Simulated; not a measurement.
# BCO (doublet): inputs that go wrong at distance C1–B2 = 3.407 Å

3 inputs are run for BCO (doublet) as typed; the log has to tell whether the result can be used and what must change.

Method: the settings change from run to run; program: unnamed code, Gaussian basis.

19 further runs of the same task are left out: 2 for a known fault of the program, 1 for a mislabelled method, 11 that didn't finish, 5 set aside as unsound or not needed.

## (1) What is computed

The geometry derives from a PBE0/def2-TZVP stationary point (not a proven minimum). One bond is set to the value named and the two fragments are kept rigid.

3 atoms, charge 0, spin multiplicity 2.

Atoms are counted from 1 here; the program's logs count them from 0.

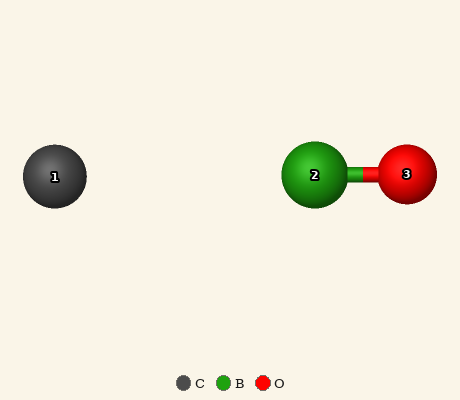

The geometry (carbon dark grey, boron green, oxygen red); atoms are numbered from 1 in the order of the file.

## (2) Try 1

in.yaml reads:

```yaml
crystal:
  periodic: [false, false, false]
  atoms:
    - {symbol: C, position_ang: [0.000000, 0.000000, 2.673967]}
    - {symbol: B, position_ang: [0.000000, 0.000000, -0.733033]}
    - {symbol: O, position_ang: [0.000000, 0.000000, -1.940933]}
basis:
  gaussian: {orbitals: cc-pVDZ, fitting: {mean_field: def2-universal-jkfit}}
magnetization: {spin_polarized: false, initial_magnetization: 1}
correlation: {method: sc_nevpt2, electrons: outside_noble_gas, active_space: {window: {electrons: 3, orbitals: 3}, places: [1, 2]}}
accuracy: high
```

The run is started by

```bash
$ dft run in.yaml --threads 1 --pin off --events-out ev --progress --plain --max-ram 2393MiB
```

Standard output:

```text
Error: invalid value for `correlation.active_space`: name one of window, places and ras
```

Wall time 0.03 s (1 thread of Intel Xeon Platinum 8488C, shared host).

What is wrong: The run was refused. The active space is defined twice. Cure: keep one definition.

## (3) Try 2

in.yaml reads:

```yaml
crystal:
  periodic: [false, false, false]
  atoms:
    - {symbol: C, position_ang: [0.000000, 0.000000, 2.673967]}
    - {symbol: B, position_ang: [0.000000, 0.000000, -0.733033]}
    - {symbol: O, position_ang: [0.000000, 0.000000, -1.940933]}
basis:
  gaussian: {orbitals: 6-31G}
magnetization: {spin_polarized: false, initial_magnetization: 1}
correlation: {method: mp2, frozen_orbitals: {C: 0}}
```

The command is unchanged.

Standard output:

```text
Functional definition: HF
  name "HF"
  cite "Fock, Z. Phys. 61, 126 (1930) doi:10.1007/BF01340294"
  parent pbe
  exchange = exact_x
  correlation = 0
Error: "frozen_orbitals" has no count for B
```

It took 0.06 s on 1 thread of Intel Xeon Platinum 8488C, shared host.

**Diagnosis.** The run was refused. The frozen-orbital counts are incomplete or too large. To mend it, leave frozen_orbitals out, or give each element a count that its core has.

## (4) Try 3

in.yaml reads:

```yaml
crystal:
  periodic: [false, false, false]
  atoms:
    - {symbol: C, position_ang: [0.000000, 0.000000, 2.673967]}
    - {symbol: B, position_ang: [0.000000, 0.000000, -0.733033]}
    - {symbol: O, position_ang: [0.000000, 0.000000, -1.940933]}
basis:
  gaussian: {orbitals: cc-pVDZ, point_charges: [{charge: 0.50, position_ang: [3.455, -0.039, 0.828]}]}
magnetization: {spin_polarized: false, initial_magnetization: 1}
correlation: {method: sc_nevpt2, electrons: all, active_space: {window: {electrons: 3, orbitals: 3}, places: [1, 2]}}
accuracy: high
```

The command is unchanged.

Standard output:

```text
Error: invalid value for `correlation.active_space`: name one of window, places and ras
```

Run time: 0.03 s. Hardware: 1 thread of Intel Xeon Platinum 8488C, shared host.

Diagnosis: The run was refused. The active space is defined twice. To mend it, keep one definition.

## (5) Summary

```
try                level    ended                                                  cause    time
  1  NEVPT2(3,3)/cc-pVDZ  refused                      the active space is defined twice  0.03 s
  2    MP2 on ROHF/6-31G  refused  the frozen-orbital counts are incomplete or too large  0.06 s
  3  NEVPT2(3,3)/cc-pVDZ  refused                      the active space is defined twice  0.03 s
```

3 refused.
